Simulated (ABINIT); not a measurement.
# LiF (P6_3mc): G0W0 in ABINIT against the bands in the screening

How does the gap of LiF (P6_3mc) converge in the bands in the screening?

Calculated with ABINIT 10.8.3; LDA and many-body steps on it, plane waves.

### Step 1. Starting point

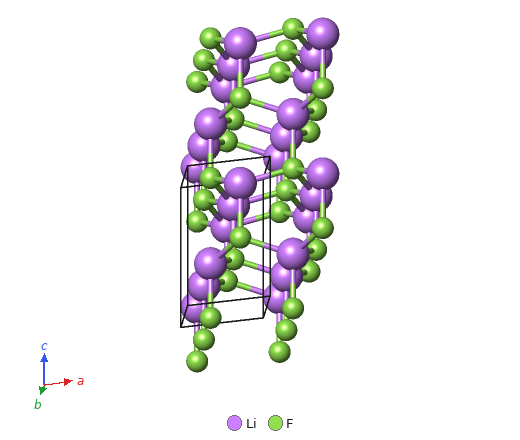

The starting structure, seen from a free direction (lithium purple, fluorine green). 2×3×2 cells are drawn. Some periodic images of atoms are drawn too.

The cell and positions are those that the Materials Project relaxed with its own functionals (PBE, PBE+U or r2SCAN), kept fixed. This is not the form that LiF usually takes at ambient conditions.

### Step 2. Screening, 3×3×2 mesh, 18 bands, screening to 106.1 eV

This step: ABINIT 10.8.3; RPA screening on LDA, plane waves, norm-conserving pseudopotentials.

The RPA dielectric matrix is built and inverted for each q.

Contents of run.abi:

```
acell 3*1.0 Angstrom
rprim 
  3.060939817494 -0.000000000024 0.000000000000
  -1.530469908727 2.650851641417 0.000000000000
  0.000000000000 0.000000000000 4.807324570000
ntypat 2
znucl 3 9
natom 4
typat 1 1 2 2
xred 
  0.333333333333 0.666666666667 0.381154260000
  0.666666666667 0.333333333333 0.881154260000
  0.333333333333 0.666666666667 0.993843740000
  0.666666666667 0.333333333333 0.493843740000
pp_dirpath "pseudos"
pseudos "Li.upf, F.upf"
ecut 36
ngkpt 3 3 2
nshiftk 1
shiftk 0 0 0
kptopt 1
chksymbreak 0
istwfk *1
occopt 1
irdwfk 1
optdriver 3
nband 18
ecuteps 3.9
inclvkb 2
awtr 1
symchi 1
indata_prefix "in"
outdata_prefix "out"
tmpdata_prefix "tmp"
```

The run is started by

```sh
> OMP_NUM_THREADS=1 mpirun -n 4 abinit run.abi > log
```

The log of the run:

```text
.Version 10.8.3 of ABINIT. v10.8.2 released Aug 2026.

 Symmetries : space group P6_3 m c (#186); Bravais hP (primitive hexag.)
[... echo of the input left out ...]
== DATASET  1 ==================================================================
-   mpi_nproc: 4, omp_nthreads: 1 (-1 if OMP is not activated)

--- !DatasetInfo
iteration_state: {dtset: 1, }
dimensions: {natom: 4, nkpt: 6, mband: 18, nsppol: 1, nspinor: 1, nspden: 1, mpw: 2730, }
cutoff_energies: {ecut:  36.0, pawecutdg:  -1.0, }
electrons: {nelect:   2.00000000E+01, charge:   0.00000000E+00, occopt:   1.00000000E+00, tsmear:   1.00000000E-02, }

 SCREENING: Calculation of the susceptibility and dielectric matrices

 Based on a program developped by R.W. Godby, V. Olevano, G. Onida, and L. Reining.
 Incorporated in ABINIT by V. Olevano, G.-M. Rignanese, and M. Torrent.
.Using double precision arithmetic ; gwpc =  8

[... cell and pseudopotentials left out ...]
--------------------------------------------------------------------------------

 ==== K-mesh for the wavefunctions ====
 Number of points in the irreducible wedge :     6
[... list of points left out ...]
 Together with 12 symmetry operations and time-reversal symmetry
 yields    18 points in the full Brillouin Zone.

 ==== Q-mesh for the screening function ====
 Number of points in the irreducible wedge :     6
[... list of points left out ...]
 Together with 12 symmetry operations and time-reversal symmetry
 yields    18 points in the full Brillouin Zone.

 setmesh: FFT mesh size selected  =    18x   18x   36
          total number of points  =        11664

 vcoul_init : cutoff-mode = AUXILIARY_FUNCTION
 q-points for optical limit:   1
     1)      0.000010    0.000020    0.000030

- screening: taking advantage of time-reversal symmetry
- Maximum band index for partially occupied states nbvw = 10
- Remaining bands to be divided among processors   nbcw = 8
- Number of bands treated by each node ~2

 Number of electrons calculated from density =   20.0000; Expected =   20.0000
 average of density, n =  0.075978
 r_s =    1.4647
 omega_plasma =   26.5889 [eV]

 calculating chi0 at frequencies [eV] :
  1    0.000000E+00    0.000000E+00
  2    0.000000E+00    2.658891E+01

--------------------------------------------------------------------------------
  q-point number  1        q = ( 0.000000, 0.000000, 0.000000) [r.l.u.]
--------------------------------------------------------------------------------
[... chi0 elements left out ...]
 For q-point:  0.000010 0.000020 0.000030
  dielectric constant =   1.7284
  dielectric constant without local fields =   1.7616

  Average fulfillment of the sum rule on Im[epsilon] for q-point    1 :     12.10  [%]
[... wings left out ...]
  q-point number  2        q = ( 0.333333, 0.000000, 0.000000) [r.l.u.]
--------------------------------------------------------------------------------
[... chi0 elements left out ...]
  Average fulfillment of the sum rule on Im[epsilon] for q-point    2 :     17.64  [%]

 [... 4 further q-points ...]
```

Wall time 2 s (4 MPI ranks of Arm Neoverse V2, shared host); peak memory 0.1 GiB.

This step gave:

```
ε∞ with local fields, on this mesh, along the program's q direction : 1.728
the same without local fields                                       : 1.762
plasma frequency                                                    : 26.59 eV
plane waves in the screening matrix                                 : 99
```

Local fields lower ε∞ by 2 %. On a Γ-centred mesh this coarse the value itself is usually too large, while a short band sum pulls it down.

### Step 3. 18 bands

The self-energy is evaluated for the states that the input lists, and the levels follow from it, in one-shot runs by the linearised quasiparticle equation.

This step: G0W0 on LDA, plane waves, norm-conserving pseudopotentials.

Edit run.abi of step 2 so:

```diff
@@ -25,8 +25,15 @@
 irdwfk 1
-optdriver 3
-nband 18
+optdriver 4
+nband 26
+gwcalctyp 0
+ecutsigx 36
+symsigma 1
+nkptgw 1
+kptgw 
+  0.0000000000 0.0000000000 0.0000000000
+bdgw 
+  8 12
 ecuteps 3.9
-inclvkb 2
-awtr 1
-symchi 1
+irdscr 1
+ppmodel 1
 indata_prefix "in"
```

The log of the run:

```text
.Version 10.8.3 of ABINIT. v10.8.2 released Aug 2026.

 Symmetries : space group P6_3 m c (#186); Bravais hP (primitive hexag.)
[... echo of the input left out ...]
== DATASET  1 ==================================================================
-   mpi_nproc: 4, omp_nthreads: 1 (-1 if OMP is not activated)

--- !DatasetInfo
iteration_state: {dtset: 1, }
dimensions: {natom: 4, nkpt: 6, mband: 26, nsppol: 1, nspinor: 1, nspden: 1, mpw: 2730, }
cutoff_energies: {ecut:  36.0, pawecutdg:  -1.0, }
electrons: {nelect:   2.00000000E+01, charge:   0.00000000E+00, occopt:   1.00000000E+00, tsmear:   1.00000000E-02, }

 SIGMA: Calculation of the GW corrections

 Based on a program developped by R.W. Godby, V. Olevano, G. Onida, and L. Reining.
 Incorporated in ABINIT by V. Olevano, G.-M. Rignanese, and M. Torrent.
.Using double precision arithmetic ; gwpc =  8

[... cell and pseudopotentials left out ...]
--------------------------------------------------------------------------------

 ==== K-mesh for the wavefunctions ====
 Number of points in the irreducible wedge :     6
[... list of points left out ...]
 Together with 12 symmetry operations and time-reversal symmetry
 yields    18 points in the full Brillouin Zone.

 ==== Q-mesh for screening function ====
 Number of points in the irreducible wedge :     6
[... list of points left out ...]
 Together with 12 symmetry operations and time-reversal symmetry
 yields    18 points in the full Brillouin Zone.

 vcoul_init : cutoff-mode = AUXILIARY_FUNCTION
 q-points for optical limit:   1
     1)      0.000010    0.000020    0.000030
 setmesh: FFT mesh size selected  =    27x   27x   50
          total number of points  =        36450

 Number of electrons calculated from density =   20.0000; Expected =   20.0000
 average of density, n =  0.075978
 r_s =    1.4647
 omega_plasma =   26.5889 [eV]

 === KS Band Gaps ===
  >>>> For spin  1
   Minimum direct gap =   7.6288 [eV], located at k-point      :   0.0000  0.0000  0.0000
   Fundamental gap    =   7.6288 [eV], Top of valence bands at :   0.0000  0.0000  0.0000
                                       Bottom of conduction at :   0.0000  0.0000  0.0000
 SIGMA fundamental parameters:
 PLASMON POLE MODEL  1
 number of plane-waves for SigmaX                 2719
 number of plane-waves for SigmaC and W             99
 number of plane-waves for wavefunctions          2719
 number of bands                                    26
 number of independent spin polarizations            1
 number of spinorial components                      1
 number of k-points in IBZ                           6
 number of q-points in IBZ                           6
 number of symmetry operations                      12
 number of k-points in BZ                           18
 number of q-points in BZ                           18
 number of frequencies for dSigma/dE                 9
 frequency step for dSigma/dE [eV]                0.25
 number of omega for Sigma on real axis              0
 max omega for Sigma on real axis  [eV]           0.00
 zcut for avoiding poles [eV]                     0.10

 EPSILON^-1 parameters (SCR file):
 dimension of the eps^-1 matrix on file             99
 dimension of the eps^-1 matrix used                99
 number of plane-waves for wavefunctions          2719
 number of bands                                    18
 number of q-points in IBZ                           6
 number of frequencies                               2
 number of real frequencies                          1
 number of imag frequencies                          1

 matrix elements of self-energy operator (all in [eV])

 Perturbative Calculation

--- !SelfEnergy_ee
iteration_state: {dtset: 1, }
kpoint     : [   0.000,    0.000,    0.000, ]
spin       : 1
KS_gap     :    7.629
QP_gap     :   12.943
Delta_QP_KS:    5.314
data: !SigmaeeData |
     Band     E0 <VxcDFT>   SigX SigC(E0)      Z dSigC/dE  Sig(E)    E-E0       E
        8  -2.904 -22.386 -30.091   4.493   0.816  -0.226 -25.007  -2.621  -5.525
        9  -2.904 -22.386 -30.091   4.493   0.816  -0.226 -25.007  -2.621  -5.525
       10  -2.751 -22.530 -30.170   4.490   0.815  -0.226 -25.098  -2.569  -5.320
       11   4.878  -9.847  -4.920  -1.882   0.901  -0.109  -7.102   2.745   7.623
       12   9.090 -12.247  -6.707  -1.803   0.883  -0.132  -8.946   3.300  12.390

== END DATASET(S) ==============================================================
================================================================================

 -outvars: echo values of variables after computation  --------
           etotal      0.0000000000E+00
            nband          26
             nkpt           6
          spgroup         186
 [... the other variables as echoed above ...]

 Calculation completed.
```

Elapsed: 1.9 s, on 4 MPI ranks; peak memory 0.09 GiB; 7 s of CPU time.

This step gave:

```
G0W0 gap on the points computed              : 12.94 eV
starting gap on the mesh                     : 7.629 eV
k of the valence top                         : 0, 0, 0
k of the conduction bottom                   : 0, 0, 0
Z at the valence top                         : 0.815
Z at the conduction bottom                   : 0.901
least direct G0W0 gap on the computed points : 12.94 eV
```

The gap on the mesh goes from 7.63 eV to 12.94 eV, a correction of +5.31 eV.

### Step 4. Screening, 3×3×2 mesh, 26 bands, screening to 106.1 eV

This step: RPA screening on LDA, plane waves, norm-conserving pseudopotentials.

Edit run.abi of step 3 so:

```diff
@@ -25,15 +25,8 @@
 irdwfk 1
-optdriver 4
+optdriver 3
 nband 26
-gwcalctyp 0
-ecutsigx 36
-symsigma 1
-nkptgw 1
-kptgw 
-  0.0000000000 0.0000000000 0.0000000000
-bdgw 
-  8 12
 ecuteps 3.9
-irdscr 1
-ppmodel 1
+inclvkb 2
+awtr 1
+symchi 1
 indata_prefix "in"
```

The log of the run:

```text
.Version 10.8.3 of ABINIT. v10.8.2 released Aug 2026.

 Symmetries : space group P6_3 m c (#186); Bravais hP (primitive hexag.)
[... echo of the input left out ...]
== DATASET  1 ==================================================================
-   mpi_nproc: 4, omp_nthreads: 1 (-1 if OMP is not activated)

--- !DatasetInfo
iteration_state: {dtset: 1, }
dimensions: {natom: 4, nkpt: 6, mband: 26, nsppol: 1, nspinor: 1, nspden: 1, mpw: 2730, }
cutoff_energies: {ecut:  36.0, pawecutdg:  -1.0, }
electrons: {nelect:   2.00000000E+01, charge:   0.00000000E+00, occopt:   1.00000000E+00, tsmear:   1.00000000E-02, }

 SCREENING: Calculation of the susceptibility and dielectric matrices

 Based on a program developped by R.W. Godby, V. Olevano, G. Onida, and L. Reining.
 Incorporated in ABINIT by V. Olevano, G.-M. Rignanese, and M. Torrent.
.Using double precision arithmetic ; gwpc =  8

[... cell and pseudopotentials left out ...]
--------------------------------------------------------------------------------

 ==== K-mesh for the wavefunctions ====
 Number of points in the irreducible wedge :     6
[... list of points left out ...]
 Together with 12 symmetry operations and time-reversal symmetry
 yields    18 points in the full Brillouin Zone.

 ==== Q-mesh for the screening function ====
 Number of points in the irreducible wedge :     6
[... list of points left out ...]
 Together with 12 symmetry operations and time-reversal symmetry
 yields    18 points in the full Brillouin Zone.

 setmesh: FFT mesh size selected  =    18x   18x   36
          total number of points  =        11664

 vcoul_init : cutoff-mode = AUXILIARY_FUNCTION
 q-points for optical limit:   1
     1)      0.000010    0.000020    0.000030

- screening: taking advantage of time-reversal symmetry
- Maximum band index for partially occupied states nbvw = 10
- Remaining bands to be divided among processors   nbcw = 16
- Number of bands treated by each node ~4

 Number of electrons calculated from density =   20.0000; Expected =   20.0000
 average of density, n =  0.075978
 r_s =    1.4647
 omega_plasma =   26.5889 [eV]

 calculating chi0 at frequencies [eV] :
  1    0.000000E+00    0.000000E+00
  2    0.000000E+00    2.658891E+01

--------------------------------------------------------------------------------
  q-point number  1        q = ( 0.000000, 0.000000, 0.000000) [r.l.u.]
--------------------------------------------------------------------------------
[... chi0 elements left out ...]
 For q-point:  0.000010 0.000020 0.000030
  dielectric constant =   1.8223
  dielectric constant without local fields =   1.8797

  Average fulfillment of the sum rule on Im[epsilon] for q-point    1 :     22.57  [%]
[... wings left out ...]
  q-point number  2        q = ( 0.333333, 0.000000, 0.000000) [r.l.u.]
--------------------------------------------------------------------------------
[... chi0 elements left out ...]
  Average fulfillment of the sum rule on Im[epsilon] for q-point    2 :     29.88  [%]

 [... 4 further q-points ...]
```

It took 2.3 s on 4 MPI ranks; peak memory 0.1 GiB.

This step gave:

```yaml
eps_infinity_with_local_fields_on_this_mesh_along_the_program_s_q_direction: 1.822
the_same_without_local_fields: 1.880
plasma_frequency: 26.59 eV
plane_waves_in_the_screening_matrix: 99
```

### Step 5. 26 bands

This step: G0W0 on LDA, plane waves, norm-conserving pseudopotentials.

Edit run.abi of step 4 so:

```diff
@@ -25,8 +25,15 @@
 irdwfk 1
-optdriver 3
+optdriver 4
 nband 26
+gwcalctyp 0
+ecutsigx 36
+symsigma 1
+nkptgw 1
+kptgw 
+  0.0000000000 0.0000000000 0.0000000000
+bdgw 
+  8 12
 ecuteps 3.9
-inclvkb 2
-awtr 1
-symchi 1
+irdscr 1
+ppmodel 1
 indata_prefix "in"
```

The log of the run:

```text
.Version 10.8.3 of ABINIT. v10.8.2 released Aug 2026.

 Symmetries : space group P6_3 m c (#186); Bravais hP (primitive hexag.)
[... echo of the input left out ...]
== DATASET  1 ==================================================================
-   mpi_nproc: 4, omp_nthreads: 1 (-1 if OMP is not activated)

--- !DatasetInfo
iteration_state: {dtset: 1, }
dimensions: {natom: 4, nkpt: 6, mband: 26, nsppol: 1, nspinor: 1, nspden: 1, mpw: 2730, }
cutoff_energies: {ecut:  36.0, pawecutdg:  -1.0, }
electrons: {nelect:   2.00000000E+01, charge:   0.00000000E+00, occopt:   1.00000000E+00, tsmear:   1.00000000E-02, }

 SIGMA: Calculation of the GW corrections

 Based on a program developped by R.W. Godby, V. Olevano, G. Onida, and L. Reining.
 Incorporated in ABINIT by V. Olevano, G.-M. Rignanese, and M. Torrent.
.Using double precision arithmetic ; gwpc =  8

[... cell and pseudopotentials left out ...]
--------------------------------------------------------------------------------

 ==== K-mesh for the wavefunctions ====
 Number of points in the irreducible wedge :     6
[... list of points left out ...]
 Together with 12 symmetry operations and time-reversal symmetry
 yields    18 points in the full Brillouin Zone.

 ==== Q-mesh for screening function ====
 Number of points in the irreducible wedge :     6
[... list of points left out ...]
 Together with 12 symmetry operations and time-reversal symmetry
 yields    18 points in the full Brillouin Zone.

 vcoul_init : cutoff-mode = AUXILIARY_FUNCTION
 q-points for optical limit:   1
     1)      0.000010    0.000020    0.000030
 setmesh: FFT mesh size selected  =    27x   27x   50
          total number of points  =        36450

 Number of electrons calculated from density =   20.0000; Expected =   20.0000
[...]
number of q-points in IBZ                           6
 number of symmetry operations                      12
 number of k-points in BZ                           18
 number of q-points in BZ                           18
 number of frequencies for dSigma/dE                 9
 frequency step for dSigma/dE [eV]                0.25
 number of omega for Sigma on real axis              0
 max omega for Sigma on real axis  [eV]           0.00
 zcut for avoiding poles [eV]                     0.10

 EPSILON^-1 parameters (SCR file):
 dimension of the eps^-1 matrix on file             99
 dimension of the eps^-1 matrix used                99
 number of plane-waves for wavefunctions          2719
 number of bands                                    26
 number of q-points in IBZ                           6
 number of frequencies                               2
 number of real frequencies                          1
 number of imag frequencies                          1

 matrix elements of self-energy operator (all in [eV])

 Perturbative Calculation

--- !SelfEnergy_ee
iteration_state: {dtset: 1, }
kpoint     : [   0.000,    0.000,    0.000, ]
spin       : 1
KS_gap     :    7.629
QP_gap     :   12.450
Delta_QP_KS:    4.822
data: !SigmaeeData |
     Band     E0 <VxcDFT>   SigX SigC(E0)      Z dSigC/dE  Sig(E)    E-E0       E
        8  -2.904 -22.386 -30.091   4.771   0.824  -0.214 -24.804  -2.418  -5.322
        9  -2.904 -22.386 -30.091   4.771   0.824  -0.214 -24.804  -2.418  -5.322
       10  -2.751 -22.530 -30.170   4.775   0.823  -0.215 -24.888  -2.359  -5.110
       11   4.878  -9.847  -4.920  -2.193   0.901  -0.110  -7.385   2.463   7.341
       12   9.090 -12.247  -6.707  -2.054   0.885  -0.130  -9.161   3.085  12.175

== END DATASET(S) ==============================================================
================================================================================

 -outvars: echo values of variables after computation  --------
           etotal      0.0000000000E+00
            nband          26
             nkpt           6
          spgroup         186
 [... the other variables as echoed above ...]

 Calculation completed.
```

The job ended after 1.8 s (4 MPI ranks; peak memory 0.09 GiB; 6.9 s of CPU time).

This step gave:

```
G0W0 gap on the points computed              : 12.45 eV
starting gap on the mesh                     : 7.629 eV
k of the valence top                         : 0, 0, 0
k of the conduction bottom                   : 0, 0, 0
Z at the valence top                         : 0.823
Z at the conduction bottom                   : 0.901
least direct G0W0 gap on the computed points : 12.45 eV
```

Against the run before, the gap moves by −0.492 eV.

(Part 1 of 2 ends here.)

[Paths, hosts, dates, memory and timing lines, banners, echoed tables and standing remarks are left out of the program output.]

[Logs are printed without paths, hosts, clocks, repeated set-up lines and the standing remarks that a program may print on its own settings, such as how far it seeks lower states.]

[Runs of the session that timed out or met a known fault of the program may be left out.]

[Hosts, paths, dates, database ids (printed as entryN), source tags and the programs' standing remarks are cut or masked in the printed files.]

[G0W0 gaps are taken among the corrected bands and points alone; a level outside them can change the order at an edge.]

[Where the unnamed code stands beside ABINIT at settings called matched, ABINIT's density can come from a denser mesh and the files from another edition; pairs whose starting gaps differed by over 0.03 eV were left out, so agreement reads better than it is.]
